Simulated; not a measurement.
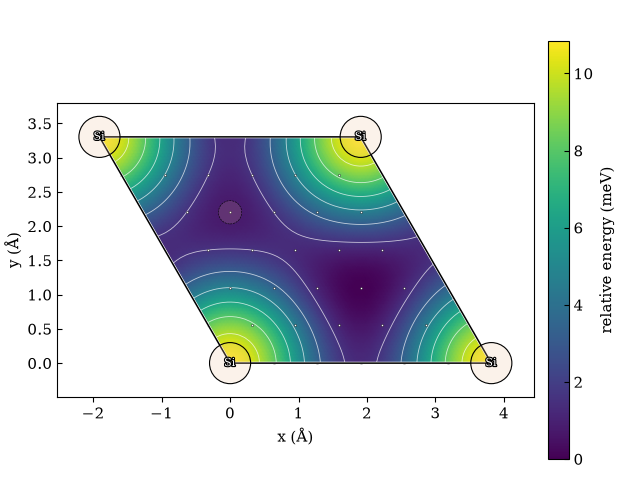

CO on a Si(001) slab cut from the P6_3/mmc phase, its upper half relaxed before the scan (6 atoms of substrate and one adsorbate in a 1 × 1 cell). CO (O end down) is moved over the surface cell at a fixed height above a rigid substrate; the origin of the map has the adsorbate above Si6; the height is held at 3.70 Å. Places are given modulo a cell vector. The map is drawn in real space over the plane of the surface. Grid: 6 × 6 points; 10 points were computed and 26 follow by symmetry. Energies: meV, counted from the lowest grid point. With one adsorbate in each 1 × 1 cell, its nearest image is 3.8 Å away, so neighbouring adsorbates interact. At a fixed height the lowest place need not be the adsorption site. Computed with an electronic-structure code, DFT PBE+D3(BJ), scalar-relativistic, plane waves, PAW. Settings: cutoff 420 eV, k-mesh 9×9×1, gaussian smearing 0.05 eV, no spin polarisation.

In the figure: a smooth colour map with a few white contour lines, dots at the grid points, labelled circles for the atoms of the top layer and small ones for the second layer, the outline of one cell of the plane. Between grid points the surface is interpolated.

The lowest grid point is at a threefold hollow, (4/6, 2/6) of the cell vectors. A higher local minimum lies near a threefold hollow over a second-layer Si atom, (2/6, 4/6) of the cell vectors (0.7 meV above the lowest at that grid point). The highest grid point, the top site over a surface Si atom, (0/6, 0/6) of the cell vectors, lies 10.8 meV above the lowest. On the interpolated surface the easiest way out of the lowest well to the well at a threefold hollow over a second-layer Si atom, (2/6, 4/6) of the cell vectors passes a barrier of about 1.3 meV.

The scan is repeated with another setting: the height is held at 3.40 Å; all else is set up alike.

How does the landscape change?

Answer. The lowest place stays at a threefold hollow, (4/6, 2/6) of the cell vectors. The span from the lowest to the highest grid point grows from 10.8 to 29.4 meV. The easiest pass out of the lowest well goes from about 1.3 to about 3.7 meV on the interpolated surfaces. Higher wells of the new map: a threefold hollow over a second-layer Si atom, (2/6, 4/6) of the cell vectors, 2.4 meV up (that grid point lay 0.7 meV up before).

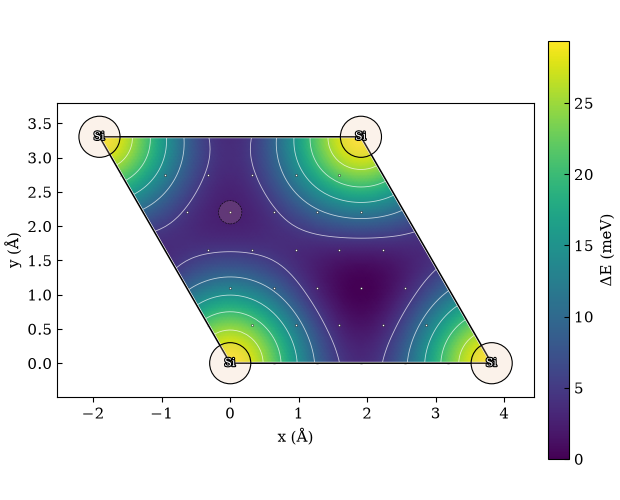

The map after the change, on a colour scale of its own. In the figure: a smooth colour map with a few white contour lines, dots at the grid points, labelled circles for the atoms of the top layer and small ones for the second layer, the outline of one cell of the plane. Between grid points the surface is interpolated.

PAW datasets: the set soft_1.

Of two timed runs behind this (inputs of 8 atoms), the shorter took 4.6 min of wall time and the longer 4.8 min, on one thread of Arm Neoverse V1. Launch command: `dft run input.yaml --threads 1 --pin off --max-ram 3072MiB --backend cpu --events-out ev --progress --plain --runs-dir out`. The hosts were shared, so the times are rough. The program was a development build.
